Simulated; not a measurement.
# WH (doublet): PBE, r2SCAN, PBE0, B3LYP, r2SCANh, wB97M-V, B2PLYP over vertical spin and charge gaps, def2-TZVPP

How well do these functionals follow the top wave-function level for WH (doublet) over vertical spin and charge gaps?

Computed with an electronic-structure code, Gaussian basis. Level: def2-TZVPP, all electrons in the functionals, frozen cores in the correlation of double hybrids and RPA.

To be run: PBE, r2SCAN, PBE0, B3LYP, r2SCANh, wB97M-V, B2PLYP, at charge 0, doublet; charge 0, quartet; charge 1, singlet; charge 1, triplet (not every functional at every point).

16 further runs of the same task are left out: 1 for a known fault of the program, 7 that didn't finish, 8 set aside as unsound or not needed.

## 1. What is computed

The geometry is a PBE0/def2-TZVP stationary point (not a proven minimum). No spin-orbit coupling is included. Elements past krypton take def2 core potentials.

2 atoms, charge 0, spin multiplicity 2.

Atoms are counted from 1 here; the program's logs count them from 0.

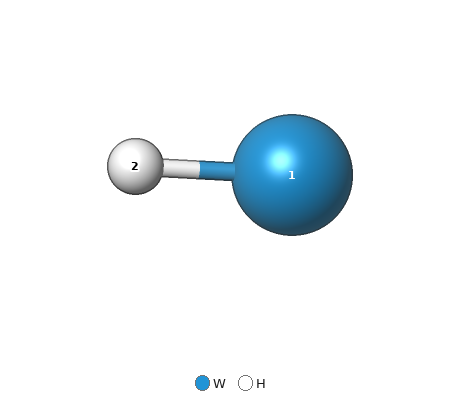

The geometry (tungsten blue, hydrogen white); atoms are numbered from 1 in the order of the file.

No dispersion term is added; wB97M-V holds VV10 nonlocal correlation. B3LYP takes the VWN-RPA correlation.

The geometry shown and the zero of energy belong to the point charge 0, doublet. The yardstick, UCCSD(T), and other wave-function levels (R restricted, U unrestricted, valence and pair active spaces) come from earlier runs.

## 2. PBE, charge 0, doublet

The input, in.yaml:

```yaml
crystal:
  periodic: [false, false, false]
  atoms:
    - {symbol: W, position_ang: [0.000000, 0.000000, 0.000000]}
    - {symbol: H, position_ang: [0.000000, 0.000000, 1.684351]}
basis:
  gaussian: {orbitals: def2-TZVPP}
magnetization: {spin_polarized: true, initial_magnetization: 1}
hamiltonian: {xc: {name: PBE}}
output: {orbitals: {seedname: orbitals}}
```

The run is started by

```sh
$ dft run in.yaml --threads 1 --pin off --events-out ev --progress --plain --max-ram 2393MiB
```

The program printed, cut to the lines that bear on the results:

```text
Functional definition: PBE
  name "PBE"
  cite "Perdew, Burke & Ernzerhof, Phys. Rev. Lett. 77, 3865 (1996) doi:10.1103/PhysRevLett.77.3865"
  parent pbe
[...]
394 factors; their error is unknown
[...]
mean field -1837.56887651 eV, -67.5294106629 hartree, gradient 4.0e-6 eV, S^2 2.526479; 12 other end points of the search recorded, 0 dependent functions left out
reference -1837.56890888 eV, -67.5294118525 hartree; 8, 7 occupied and 62, 63 virtual orbitals, 394 factors
Total energy: -1837.56890888 eV, -67.5294118525 hartree
```

Wall time 16 s (1 thread of Arm Neoverse V2, shared host).

From the report: ⟨S²⟩ of the determinant 2.526 (pure doublet: 0.75). The determinant is far from a pure spin state, so its energy mixes those of several spin states (harmless only where they are near-degenerate, as at dissociation).

## 3. PBE, charge 0, quartet

in.yaml: that of step 2 with these lines changed.

```diff
@@ -7,3 +7,3 @@
   gaussian: {orbitals: def2-TZVPP}
-magnetization: {spin_polarized: true, initial_magnetization: 1}
+magnetization: {spin_polarized: true, initial_magnetization: 3}
 hamiltonian: {xc: {name: PBE}}
```

Same command.

The program printed, cut to the lines that bear on the results:

```text
Functional definition: PBE
  name "PBE"
  cite "Perdew, Burke & Ernzerhof, Phys. Rev. Lett. 77, 3865 (1996) doi:10.1103/PhysRevLett.77.3865"
  parent pbe
[...]
394 factors; their error is unknown
[...]
mean field -1838.04201377 eV, -67.5467981363 hartree, gradient 5.5e-6 eV, S^2 4.493973; 18 other end points of the search recorded, 0 dependent functions left out
reference -1838.04204614 eV, -67.5467993262 hartree; 9, 6 occupied and 61, 64 virtual orbitals, 394 factors
Total energy: -1838.04204614 eV, -67.5467993262 hartree
```

It took 24 s on 1 thread of Arm Neoverse V2, shared host.

From the report: ⟨S²⟩ of the determinant 4.494 (pure quartet: 3.75). The determinant is far from a pure spin state, so its energy mixes those of several spin states (harmless only where they are near-degenerate, as at dissociation).

From charge 0, doublet: -0.473 eV.

## 4. PBE, charge 1, singlet

in.yaml: that of step 3 with these lines changed.

```diff
@@ -7,3 +7,4 @@
   gaussian: {orbitals: def2-TZVPP}
-magnetization: {spin_polarized: true, initial_magnetization: 3}
+total_charge: 1
+magnetization: {spin_polarized: true, initial_magnetization: 0}
 hamiltonian: {xc: {name: PBE}}
```

Same command.

The program printed, cut to the lines that bear on the results:

```text
Functional definition: PBE
  name "PBE"
  cite "Perdew, Burke & Ernzerhof, Phys. Rev. Lett. 77, 3865 (1996) doi:10.1103/PhysRevLett.77.3865"
  parent pbe
[...]
394 factors; their error is unknown
[...]
mean field -1829.45571048 eV, -67.2312573107 hartree, gradient 3.2e-6 eV, S^2 2.001866; 8 other end points of the search recorded, 0 dependent functions left out
reference -1829.45574447 eV, -67.2312585597 hartree; 7, 7 occupied and 63, 63 virtual orbitals, 394 factors
Total energy: -1829.45574447 eV, -67.2312585597 hartree
```

Run time: 21 s. Hardware: 1 thread of Arm Neoverse V2, shared host.

From the report: ⟨S²⟩ of the determinant 2.002 (pure singlet: 0.00). The determinant is far from a pure spin state, so its energy mixes those of several spin states (harmless only where they are near-degenerate, as at dissociation).

From charge 0, doublet: +8.113 eV.

## 5. PBE, charge 1, triplet

in.yaml: that of step 4 with these lines changed.

```diff
@@ -8,3 +8,3 @@
 total_charge: 1
-magnetization: {spin_polarized: true, initial_magnetization: 0}
+magnetization: {spin_polarized: true, initial_magnetization: 2}
 hamiltonian: {xc: {name: PBE}}
```

Same command.

The program printed, cut to the lines that bear on the results:

```text
Functional definition: PBE
  name "PBE"
  cite "Perdew, Burke & Ernzerhof, Phys. Rev. Lett. 77, 3865 (1996) doi:10.1103/PhysRevLett.77.3865"
  parent pbe
[...]
394 factors; their error is unknown
[...]
mean field -1829.67289040 eV, -67.2392385254 hartree, gradient 4.9e-6 eV, S^2 2.996598; 20 other end points of the search recorded, 0 dependent functions left out
reference -1829.67292504 eV, -67.2392397983 hartree; 8, 6 occupied and 62, 64 virtual orbitals, 394 factors
Total energy: -1829.67292504 eV, -67.2392397983 hartree
```

Wall time 23 s (1 thread of Arm Neoverse V2, shared host).

From the report: ⟨S²⟩ of the determinant 2.997 (pure triplet: 2.00). The determinant is far from a pure spin state, so its energy mixes those of several spin states (harmless only where they are near-degenerate, as at dissociation).

From charge 0, doublet: +7.896 eV.

## 6. r2SCAN, charge 0, doublet

The input, in.yaml:

```yaml
crystal:
  periodic: [false, false, false]
  atoms:
    - {symbol: W, position_ang: [0.000000, 0.000000, 0.000000]}
    - {symbol: H, position_ang: [0.000000, 0.000000, 1.684351]}
basis:
  gaussian: {orbitals: def2-TZVPP}
magnetization: {spin_polarized: true, initial_magnetization: 1}
hamiltonian: {xc: {name: r2SCAN}}
output: {forces: true}
```

Same command.

The program printed, cut to the lines that bear on the results:

```text
Functional definition: r2SCAN
  name "r2SCAN"
  cite "Furness, Kaplan, Ning, Perdew & Sun, J. Phys. Chem. Lett. 11, 8208 (2020) doi:10.1021/acs.jpclett.0c02405"
  cite "Furness, Kaplan, Ning, Perdew & Sun, J. Phys. Chem. Lett. 11, 9248 (2020) doi:10.1021/acs.jpclett.0c03077"
  parent r2scan
[...]
394 factors; their error is unknown
[...]
mean field -1837.75157688 eV, -67.5361247777 hartree, gradient 8.6e-6 eV, S^2 2.595378; 10 other end points of the search recorded, 0 dependent functions left out
[...]
reference -1837.75159374 eV, -67.5361253973 hartree; 8, 7 occupied and 62, 63 virtual orbitals, 394 factors
Total energy: -1837.75159374 eV, -67.5361253973 hartree
Atom 0 at     0.000000     0.000000     0.000000 Å, force    -0.000000     0.000000    -0.025617 eV/Å
Atom 1 at     0.000000     0.000000     1.684351 Å, force     0.000000    -0.000000     0.025617 eV/Å
Dipole moment:    -0.005686    -0.000000    -0.334639 e Å
```

Wall time 34 s (1 thread of Arm Neoverse V2, shared host).

From the report: ⟨S²⟩ of the determinant 2.595 (pure doublet: 0.75). The determinant is far from a pure spin state, so its energy mixes those of several spin states (harmless only where they are near-degenerate, as at dissociation).

## 7. r2SCAN, charge 0, quartet

in.yaml: that of step 6 with these lines changed.

```diff
@@ -7,4 +7,3 @@
   gaussian: {orbitals: def2-TZVPP}
-magnetization: {spin_polarized: true, initial_magnetization: 1}
+magnetization: {spin_polarized: true, initial_magnetization: 3}
 hamiltonian: {xc: {name: r2SCAN}}
-output: {forces: true}
```

Launched as before.

The program printed, cut to the lines that bear on the results:

```text
Functional definition: r2SCAN
  name "r2SCAN"
  cite "Furness, Kaplan, Ning, Perdew & Sun, J. Phys. Chem. Lett. 11, 8208 (2020) doi:10.1021/acs.jpclett.0c02405"
  cite "Furness, Kaplan, Ning, Perdew & Sun, J. Phys. Chem. Lett. 11, 9248 (2020) doi:10.1021/acs.jpclett.0c03077"
  parent r2scan
[...]
394 factors; their error is unknown
[...]
mean field -1838.29265160 eV, -67.5560089068 hartree, gradient 5.2e-6 eV, S^2 4.601010; 11 other end points of the search recorded, 0 dependent functions left out
reference -1838.29266931 eV, -67.5560095576 hartree; 9, 6 occupied and 61, 64 virtual orbitals, 394 factors
Total energy: -1838.29266931 eV, -67.5560095576 hartree
```

Run time: 31 s. Hardware: 1 thread of Arm Neoverse V2, shared host.

From the report: ⟨S²⟩ of the determinant 4.601 (pure quartet: 3.75). The determinant is far from a pure spin state, so its energy mixes those of several spin states (harmless only where they are near-degenerate, as at dissociation).

From charge 0, doublet: -0.541 eV.

## 8. r2SCAN, charge 1, singlet

in.yaml: that of step 7 with these lines changed.

```diff
@@ -7,3 +7,4 @@
   gaussian: {orbitals: def2-TZVPP}
-magnetization: {spin_polarized: true, initial_magnetization: 3}
+total_charge: 1
+magnetization: {spin_polarized: true, initial_magnetization: 0}
 hamiltonian: {xc: {name: r2SCAN}}
```

Launched as before.

The program printed, cut to the lines that bear on the results:

```text
Functional definition: r2SCAN
  name "r2SCAN"
  cite "Furness, Kaplan, Ning, Perdew & Sun, J. Phys. Chem. Lett. 11, 8208 (2020) doi:10.1021/acs.jpclett.0c02405"
  cite "Furness, Kaplan, Ning, Perdew & Sun, J. Phys. Chem. Lett. 11, 9248 (2020) doi:10.1021/acs.jpclett.0c03077"
  parent r2scan
[...]
394 factors; their error is unknown
[...]
mean field -1829.61803230 eV, -67.2372225272 hartree, gradient 2.4e-6 eV, S^2 1.981920; 20 other end points of the search recorded, 0 dependent functions left out
reference -1829.61804460 eV, -67.2372229795 hartree; 7, 7 occupied and 63, 63 virtual orbitals, 394 factors
Total energy: -1829.61804460 eV, -67.2372229795 hartree
```

Run time: 69 s. Hardware: 1 thread of Arm Neoverse V2, shared host.

From the report: ⟨S²⟩ of the determinant 1.982 (pure singlet: 0.00). The determinant is far from a pure spin state, so its energy mixes those of several spin states (harmless only where they are near-degenerate, as at dissociation).

From charge 0, doublet: +8.134 eV.

## 9. r2SCAN, charge 1, triplet

in.yaml: that of step 8 with these lines changed.

```diff
@@ -8,3 +8,3 @@
 total_charge: 1
-magnetization: {spin_polarized: true, initial_magnetization: 0}
+magnetization: {spin_polarized: true, initial_magnetization: 2}
 hamiltonian: {xc: {name: r2SCAN}}
```

Same command.

The program printed, cut to the lines that bear on the results:

```text
Functional definition: r2SCAN
  name "r2SCAN"
  cite "Furness, Kaplan, Ning, Perdew & Sun, J. Phys. Chem. Lett. 11, 8208 (2020) doi:10.1021/acs.jpclett.0c02405"
  cite "Furness, Kaplan, Ning, Perdew & Sun, J. Phys. Chem. Lett. 11, 9248 (2020) doi:10.1021/acs.jpclett.0c03077"
  parent r2scan
[...]
394 factors; their error is unknown
[...]
mean field -1829.95985869 eV, -67.2497844156 hartree, gradient 3.0e-6 eV, S^2 2.998114; 16 other end points of the search recorded, 0 dependent functions left out
reference -1829.95987142 eV, -67.2497848835 hartree; 8, 6 occupied and 62, 64 virtual orbitals, 394 factors
Total energy: -1829.95987142 eV, -67.2497848835 hartree
```

Wall time 82 s (1 thread of Arm Neoverse V2, shared host).

From the report: ⟨S²⟩ of the determinant 2.998 (pure triplet: 2.00). The determinant is far from a pure spin state, so its energy mixes those of several spin states (harmless only where they are near-degenerate, as at dissociation).

From charge 0, doublet: +7.792 eV.

## 10. PBE0, charge 0, doublet

The input, in.yaml:

```yaml
crystal:
  periodic: [false, false, false]
  atoms:
    - {symbol: W, position_ang: [0.000000, 0.000000, 0.000000]}
    - {symbol: H, position_ang: [0.000000, 0.000000, 1.684351]}
basis:
  gaussian: {orbitals: def2-TZVPP}
magnetization: {spin_polarized: true, initial_magnetization: 1}
hamiltonian: {xc: {name: PBE0}}
output: {forces: true, orbitals: {seedname: orbitals}}
```

Launched as before.

The program printed, cut to the lines that bear on the results:

```text
Functional definition: PBE0
  name "PBE0"
  cite "Adamo & Barone, J. Chem. Phys. 110, 6158 (1999) doi:10.1063/1.478522"
  cite "Perdew, Burke & Ernzerhof, Phys. Rev. Lett. 77, 3865 (1996) doi:10.1103/PhysRevLett.77.3865"
  parent pbe
[...]
459 factors; their error is unknown
[...]
mean field -1836.35508764 eV, -67.4848047444 hartree, gradient 4.7e-6 eV, S^2 2.545102; 12 other end points of the search recorded, 0 dependent functions left out
[...]
reference -1836.35511193 eV, -67.4848056371 hartree; 8, 7 occupied and 62, 63 virtual orbitals, 459 factors
Total energy: -1836.35511193 eV, -67.4848056371 hartree
Atom 0 at     0.000000     0.000000     0.000000 Å, force     0.000000    -0.000000     0.011174 eV/Å
Atom 1 at     0.000000     0.000000     1.684351 Å, force    -0.000000     0.000000    -0.011174 eV/Å
Dipole moment:    -0.000000    -0.000000    -0.344561 e Å
```

It took 19 s on 1 thread of Arm Neoverse V2, shared host.

From the report: ⟨S²⟩ of the determinant 2.545 (pure doublet: 0.75). The determinant is far from a pure spin state, so its energy mixes those of several spin states (harmless only where they are near-degenerate, as at dissociation).

(Continued in part 2 of 3.)
